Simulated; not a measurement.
# Geometry relaxation of GaS₂

GaS₂ (P1, 6 atoms in the cell), computed with DFT PBE, scalar-relativistic, plane waves, PAW, no spin polarisation.

The structure was made by a generator, so it may or may not be a known phase. Figures and captions count atoms from 1; the log counts them from 0 in places.

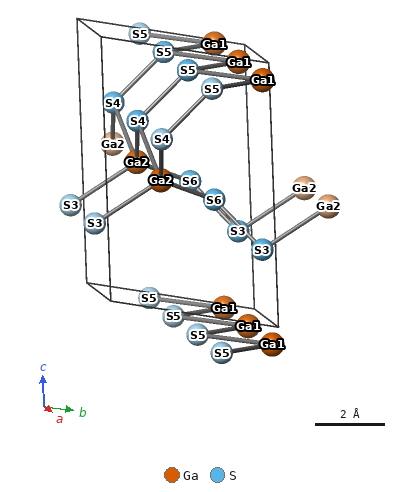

Fig. 1: The starting structure (ball-and-stick view of the cell of the calculation, repeated 2 × 1 × 1, seen slightly off an axis; neighbours outside the cell are drawn fainter; atoms are numbered from 1 in the order of the input). An atom can appear more than once, as a periodic image. Near neighbours in the periodic cell (some may lie outside the picture): Ga has 2 S at 2.63 to 2.70 Å; Ga has 4 S at 2.27 to 2.50 Å; S has 1 Ga at 2.27 to 2.33 Å and 1 S at 2.09 Å; S has 2 Ga at 2.39 to 2.70 Å and 1 S at 2.09 Å.

### The input
```yaml
crystal:
  lattice:
    - [3.8282615474, 0.0, 0.0]
    - [-0.3056338374, 5.13533384, 0.0]
    - [-1.5343334106, -1.402581435, 7.4612177881]
  atoms:
    - { symbol: Ga, position: [0.0576923745, 0.810336411, 0.9892232048] }
    - { symbol: Ga, position: [0.8168777499, 0.211438046, 0.5344616923] }
    - { symbol: S, position: [0.7312117621, 0.8177343423, 0.3262741339] }
    - { symbol: S, position: [0.3688851716, 0.1484153353, 0.7217385035] }
    - { symbol: S, position: [0.5018572944, 0.4430018667, 0.9518014655] }
    - { symbol: S, position: [0.5234756475, 0.5690739987, 0.476501] }
basis:
  ecutwfc: 420
kpoints:
  mp_grid: { grid: [6, 4, 4] }
hamiltonian:
  xc: pbe
scf:
  occupations: { method: gaussian, width: 0.1 }
  lower_state_search: "off"
output:
  forces: true
  stress: true
  eigenvalues: true
relax:
  adjacent_minimum: "off"
  f_tol: 0.04
  max_steps: 70
  cell: { stress_tol: 0.4 }
```

Hardware: 1 thread of Intel Xeon (Sapphire Rapids), 64 GiB of memory available, shared host.

Launched with:
```bash
dft run input.yaml --threads 1 --pin off --max-ram 2560MiB --backend cpu --events-out ev --progress --plain --runs-dir out
```

### Log
```
Engine: dft, x86_64-unknown-linux-gnu
Pseudopotentials: kind: paw
Pseudopotential: Ga, paw, valence charge 13, recommended cutoff 420 eV (normal), Ga.paw
Pseudopotential: S, paw, valence charge 6, recommended cutoff 420 eV (normal), S.paw
Functional definition: PBE
  parameter kappa = 0.804
  parameter beta = 0.06672455060314922
  exchange = pbe_x(kappa = kappa, mu = beta*pi^2/3)
  correlation = pbe_c(beta = beta)
Crystal: 6 atoms, lattice volume = 146.683 Å³
Basis set: ecut = 420 eV, 2869 PW (Γ), exchange–correlation on 54×72×108 points (8 copies of the dense FFT grid, shifted against one another)
Bands: 31, of which v1, the nominal top of the filled ones, is band 25 counted from 1 (24 counted from 0)
Symmetry: 1 space group operations
Space group: P1 (ITA 1), of the structure as read, at distance tolerance 5.3e-5 Å
k-points: 52 of 96 (time reversal used)
Non-local potential: Ga, projectors of the file, l = 0: 2, l = 1: 2, l = 2: 3, l = 3: 1
Non-local potential: S, projectors of the file, l = 0: 2, l = 1: 2, l = 2: 2
PAW form: soft (Blöchl's): semilocal exchange-correlation on the pseudo side does not see the compensation charge
PAW one-centre angular grid: Ga, 590 points (default); XC on 64 Gauss nodes
PAW one-centre angular grid: S, 110 points (default); XC on 64 Gauss nodes
Initial density: superposition of atomic densities (neutral atoms: chi_scale 0, normalization atom), corrected by the library's trained network
Initial wavefunctions: pseudopotential atomic-orbital guess
Functional: x = pbe(κ = 0.804, μ = 0.2195149727645171), c = pbe(β = 0.06672455060314922)
SCF iter   1: F=—  HF=-11175.116066 eV  |F-HF|=—  |Δ(HF+E_count)|=         —  Δρ=2.82e-3  dr2=1.24e-2  ethr=1.77e-3  ⟨swp⟩=6.1  Hψ=6846  notcnv=0
preconditioner: auto → Resta (q_TF=auto, 2.280 Å⁻¹)  ε∞=4.0  [insulator: Δε(μ)=0.654 eV  Ē_g=12.428 eV  σ=0.100 eV  W_gap=1.00  n_scr=32 (ndim 8)  ℏωp=21.7 eV  f_vac=0.054  D(μ)=0.00/eV (n_scr^D=0)  ε∞_Penn≈4.0]
SCF iter   2: F=—  HF=-11175.115484 eV  |F-HF|=—  |Δ(HF+E_count)|=   5.82e-4  Δρ=1.44e-3  dr2=2.88e-3  ethr=2.48e-5  ⟨swp⟩=3.0  Hψ=3662  notcnv=0
SCF iter   3: F=—  HF=-11175.115787 eV  |F-HF|=—  |Δ(HF+E_count)|=   3.03e-4  Δρ=3.29e-4  dr2=2.17e-4  ethr=5.75e-6  ⟨swp⟩=2.0  Hψ=2097  notcnv=0
SCF iter   4: F=—  HF=-11175.115846 eV  |F-HF|=—  |Δ(HF+E_count)|=   5.87e-5  Δρ=1.44e-4  dr2=3.62e-5  ethr=4.34e-7  ⟨swp⟩=2.0  Hψ=2834  notcnv=0
SCF iter   5: F=—  HF=-11175.115789 eV  |F-HF|=—  |Δ(HF+E_count)|=   5.67e-5  Δρ=6.41e-5  dr2=6.77e-6  ethr=7.24e-8  ⟨swp⟩=2.0  Hψ=2834  notcnv=0
SCF iter   6: F=—  HF=-11175.115793 eV  |F-HF|=—  |Δ(HF+E_count)|=   3.65e-6  Δρ=2.04e-5  dr2=7.74e-7  ethr=1.35e-8  ⟨swp⟩=2.0  Hψ=2834  notcnv=0
SCF iter   7: F=—  HF=-11175.115794 eV  |F-HF|=—  |Δ(HF+E_count)|=   1.03e-6  Δρ=7.37e-6  dr2=1.71e-7  ethr=1.55e-9  ⟨swp⟩=2.0  Hψ=2125  notcnv=0
SCF iter   8: F=-11175.115794 eV  HF=-11175.115794 eV  |F-HF|=2.34e-8  |Δ(HF+E_count)|=   1.28e-7  Δρ=2.56e-6  dr2=1.37e-8  ethr=2.00e-10  ⟨swp⟩=8.2  Hψ=6879  notcnv=0
SCF 1 converged in 8 iterations: F = -11175.115794 eV  dr2 = 1.37e-8
  greatest PAW one-centre occupation: 0.995 electrons in one spin orbital (limit 2), on the Ga atom at site 0 (counted from 0), in its partial waves of l = 2
relax step   1: F+E_penalty+E_count = -11175.11579405 eV  Δ(F+E_penalty+E_count) = +0.000e0 eV  max|allowed force component| = 3.200e-2 eV/Å  Δτ_max = 0.0000 Å  P = -0.006 GPa  Ω = 146.683 Å³  (8 SCF iters, dr2 threshold 1.00e-7 eV, accepted)
Initial density: handed on by an earlier stage of this run
Initial wavefunctions: pseudopotential atomic-orbital guess (no wavefunctions were taken with the density)
iter 1 solved again at ethr=6.29e-7 eV; its pass at ethr=3.10e-3 eV (dr2=3.15e-4 eV) is discarded
SCF iter   1: F=—  HF=-11175.115862 eV  |F-HF|=—  |Δ(HF+E_count)|=         —  Δρ=3.54e-6  dr2=2.09e-8  ethr=6.29e-7  ⟨swp⟩=3.0  Hψ=10924  notcnv=0
eigensolver tolerance schedule: the retry pair's looser diagonalisation over-reported the residual by 15080.96 of it (diagonalisation noise at an unbounded share of the residual, at the tolerance the schedule requests for it); recorded, not acted on — ethr = c·dr2/N_el stays at c = 1.0e-1
preconditioner: auto → Resta (q_TF=auto, 2.280 Å⁻¹)  ε∞=4.0  [insulator: Δε(μ)=0.644 eV  Ē_g=12.421 eV  σ=0.100 eV  W_gap=1.00  n_scr=32 (ndim 8)  ℏωp=21.7 eV  f_vac=0.054  D(μ)=0.00/eV (n_scr^D=0)  ε∞_Penn≈4.0]
SCF iter   2: F=—  HF=-11175.115794 eV  |F-HF|=—  |Δ(HF+E_count)|=   6.82e-5  Δρ=1.96e-6  dr2=7.45e-9  ethr=4.17e-11  ⟨swp⟩=3.0  Hψ=4093  notcnv=0
SCF iter   3: F=-11175.115794 eV  HF=-11175.115794 eV  |F-HF|=6.97e-9  |Δ(HF+E_count)|=   7.61e-9  Δρ=1.17e-6  dr2=3.08e-9  ethr=7.68e-12  ⟨swp⟩=6.0  Hψ=6481  notcnv=0
SCF 2 converged in 3 iterations: F = -11175.115794 eV  dr2 = 3.08e-9
relax step   2: F+E_penalty+E_count = -11175.11579405 eV  Δ(F+E_penalty+E_count) = -5.315e-9 eV  max|allowed force component| = 3.200e-2 eV/Å  Δτ_max = 0.0000 Å  P = -0.006 GPa  Ω = 146.683 Å³  stress off target by 1.13e-1 GPa  SCF on the basis re-selected at this cell (its energy is not comparable with the rows above)  (3 SCF iters)
```

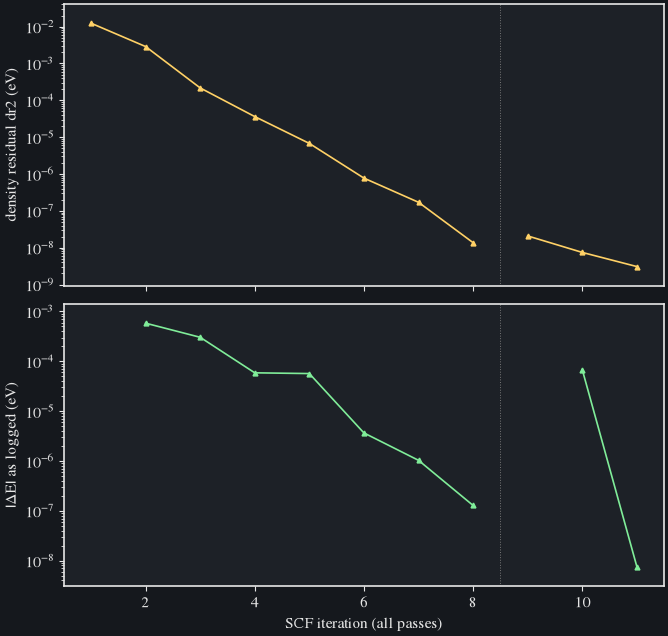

Fig. 2: Convergence of the self-consistent field: density residual dr2 and size of the energy change against the SCF iteration. The dotted lines part the SCF passes of the relaxation: geometry steps, rejected trials and re-solves on a re-selected basis. The passes take 8 and 3 iterations.

```
basis re-selected at this cell: Δ(F+E_penalty+E_count) = -5.315e-9 eV, ΔP = +0.000 GPa vs the last step (what re-selecting the basis moved, of the pressure what is left beyond the Pulay correction that the steps carried, after the strain that the cell walked since its last selection, with what the two solves' SCF thresholds leave and, on support functions, any second-order correction that the steps lacked; it is no measure of the basis error at this ecutwfc). This SCF's stress stands 1.13e-1 GPa from its target on what of the cell is left free (relax.cell.stress_tol is 4.00e-1 GPa) and its largest allowed force component is 3.20e-2 eV/Å (relax.f_tol is 4.00e-2 eV/Å): within both
SCF converged after 3 iterations
Free energy (F): -11175.115794 eV
Harris-Foulkes:  -11175.115794 eV  (|F-HF|=6.97e-9)
Internal energy: -11175.115794 eV  (E = F + TS)
E sigma→0 (E₀):  -11175.115794 eV
Entropy (-TS):   -0.000000 eV (-0.000 meV/atom)
Fermi energy:    5.076984 eV
--- Per-component energies (eV) ---
  E_band       = -235.428661
  E_kinetic    = 651.193987
  E_local      = -5290.038119  (includes V_loc(G=0)·N_el)
  E_nonlocal   = 961.268954
  E_hartree    = 2368.364781
  E_xc         = -523.660415
  E_vxc        = -461.040317  (∫ρ·V_xc dr)
  E_paw        = -6373.539791  (= ΣΔE_a)
  E_vpaw       = -833.543459  (= ΣTr[D̂ρ^β])
  E_aug_tail   = -0.000220  (compensation charges beyond the density's cutoff)
  E_ewald      = -2968.704970
  E_smearing   = -0.000000  (= −TS)
  E_closure    = -0.000000  (closes the sum)
  Σ components = -11175.115794   (vs F -11175.115794, Δ=0.00e0)
--- Forces (eV/Å), atoms counted from 1 ---
  atom   1  Ga     0.01026979    -0.00448769     0.00696303
  atom   2  Ga     0.03199681    -0.01172394    -0.00659192
  atom   3  S     -0.00800249     0.00861320    -0.00272115
  atom   4  S     -0.01160888     0.00502515     0.01101836
  atom   5  S     -0.00793856    -0.00743414    -0.01459285
  atom   6  S     -0.01471761     0.01000527     0.00592512
  max |Σ_I F_I| component: 2.16e-6 eV/Å
--- Stress (GPa, compression-positive) ---
        0.004145      -0.005895      -0.106276
       -0.005895      -0.024318      -0.034545
       -0.106276      -0.034545       0.001898
  P = ⅓ Tr σ = -0.0061 GPa (-0.061 kbar)
--- Band table (eV; the first three rows and the last of 52) ---
  k-point 0: bands = ["-10.8648", "-10.7268", "-10.4879", "-10.4549", "-10.4361", "-10.3771", "-9.7532", "-9.3166", "-9.2955", "-9.2828", "-9.2585", "-9.2494", "-6.8572", "-6.1233", "-2.2935", "-0.8013", "0.0578", "0.8541", "1.1494", "1.3599", "1.9931", "2.4613", "3.4642", "3.8871", "4.2942", "6.0542", "7.2826", "7.4209", "8.2627", "8.5765", "9.0819"]
  k-point 1: bands = ["-10.8465", "-10.7314", "-10.4839", "-10.4539", "-10.4353", "-10.3682", "-9.8056", "-9.3212", "-9.2954", "-9.2831", "-9.2584", "-9.2522", "-6.7462", "-6.1679", "-2.3280", "-1.2164", "0.6022", "0.8800", "1.1616", "1.5404", "1.8871", "2.4554", "3.4470", "3.8303", "4.1152", "5.8365", "7.0090", "7.5519", "8.2832", "8.7069", "9.1783"]
  k-point 2: bands = ["-10.8260", "-10.7380", "-10.4802", "-10.4529", "-10.4344", "-10.3557", "-9.8620", "-9.3252", "-9.2953", "-9.2835", "-9.2583", "-9.2543", "-6.6099", "-6.2383", "-2.3708", "-1.4584", "0.8806", "1.0855", "1.1905", "1.5872", "1.8284", "2.4470", "3.5218", "3.7718", "3.9200", "5.3922", "7.2433", "7.3873", "8.3705", "8.7652", "9.1868"]
  k-point 51: bands = ["-10.8089", "-10.6662", "-10.5073", "-10.4264", "-10.4080", "-9.8830", "-9.6757", "-9.3085", "-9.2956", "-9.2835", "-9.2335", "-9.2157", "-6.6413", "-6.1976", "-2.4169", "-1.1780", "-0.5151", "-0.4242", "0.4119", "0.9451", "1.1694", "2.4946", "3.5973", "3.6513", "3.9519", "6.3108", "6.9858", "7.2985", "7.9626", "9.0246", "9.1610"]
--- Relaxed structure (1 steps of the walk, 1 accepted, 1 SCFs on fresh bases) ---
  F+E_penalty+E_count = -11175.11579405 eV   max|allowed force component| = 3.200e-2 eV/Å   (the final SCF, on the basis selected at the relaxed cell)
  cell:  # Å, volume = 146.6831 Å³
    - [3.8282615474, 0.0, 0.0]
    - [-0.3056338374, 5.13533384, 0.0]
    - [-1.5343334106, -1.402581435, 7.4612177881]
  atoms:
    - { symbol: Ga, position: [0.05769237449999992, 0.810336411, 0.9892232048] }
    - { symbol: Ga, position: [0.8168777498999998, 0.211438046, 0.5344616923] }
    - { symbol: S, position: [0.7312117621, 0.8177343422999999, 0.3262741339] }
    - { symbol: S, position: [0.3688851716, 0.14841533529999995, 0.7217385035] }
    - { symbol: S, position: [0.5018572943999999, 0.4430018667, 0.9518014654999999] }
    - { symbol: S, position: [0.5234756475, 0.5690739987, 0.47650099999999995] }
```

### Trajectory as extended XYZ (Å, eV, eV/Å), 2 frames, from step=1 to step=2
```
6
Lattice="3.8283 0.0000 0.0000 -0.3056 5.1353 0.0000 -1.5343 -1.4026 7.4612" Properties=species:S:1:pos:R:3:forces:R:3 step=1 energy=-11175.11579 pressure_GPa=-0.01
Ga   -1.5446    2.7739    7.3808    0.0103  -0.0045   0.0069
Ga    2.2426    0.3362    3.9877    0.0320  -0.0117  -0.0066
S     2.0487    3.7417    2.4344   -0.0080   0.0086  -0.0027
S     0.2594   -0.2501    5.3850   -0.0116   0.0050   0.0110
S     0.3255    0.9400    7.1016   -0.0079  -0.0074  -0.0146
S     1.0990    2.2541    3.5553   -0.0147   0.0100   0.0059
6
Lattice="3.8283 0.0000 0.0000 -0.3056 5.1353 0.0000 -1.5343 -1.4026 7.4612" Properties=species:S:1:pos:R:3:forces:R:3 step=2 energy=-11175.11579 pressure_GPa=-0.01
Ga   -1.5446    2.7739    7.3808    0.0103  -0.0045   0.0070
Ga    2.2426    0.3362    3.9877    0.0320  -0.0117  -0.0066
S     2.0487    3.7417    2.4344   -0.0080   0.0086  -0.0027
S     0.2594   -0.2501    5.3850   -0.0116   0.0050   0.0110
S     0.3255    0.9400    7.1016   -0.0079  -0.0074  -0.0146
S     1.0990    2.2541    3.5553   -0.0147   0.0100   0.0059
```

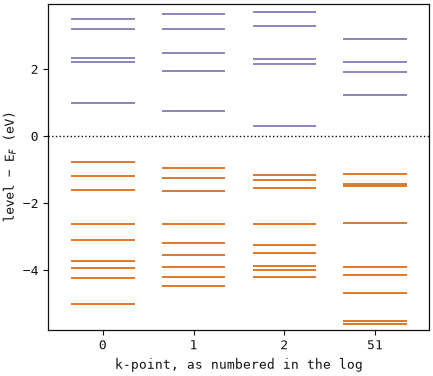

Fig. 3: Kohn–Sham levels near the Fermi level (dotted) at the few k-points that the log prints; levels within 0.02 eV of each other stand side by side. Among these points the highest filled and lowest empty levels are 1.10 eV apart; the gap on the full mesh, 0.64 eV, has an edge at a point that isn't printed.

### Summary

| quantity | value |
| --- | --- |
| outcome | converged |
| space group (tolerance 0.01 Å) | P1 (1) |
| electrons treated | 50 |
| free energy | −11175.1158 eV |
| Fermi energy | 5.077 eV |
| gap on the k-point mesh | 0.64 eV |
| pressure | −0.01 GPa |
| final volume | 146.68 Å³ |
| largest force (length of the vector) at the end | 0.035 eV/Å |
| final cell | a = 3.828 Å, b = 5.144 Å, c = 7.745 Å, α = 99.73°, β = 101.43°, γ = 93.41° |
| wall time | 33 s |
| peak memory | 0.51 GiB |
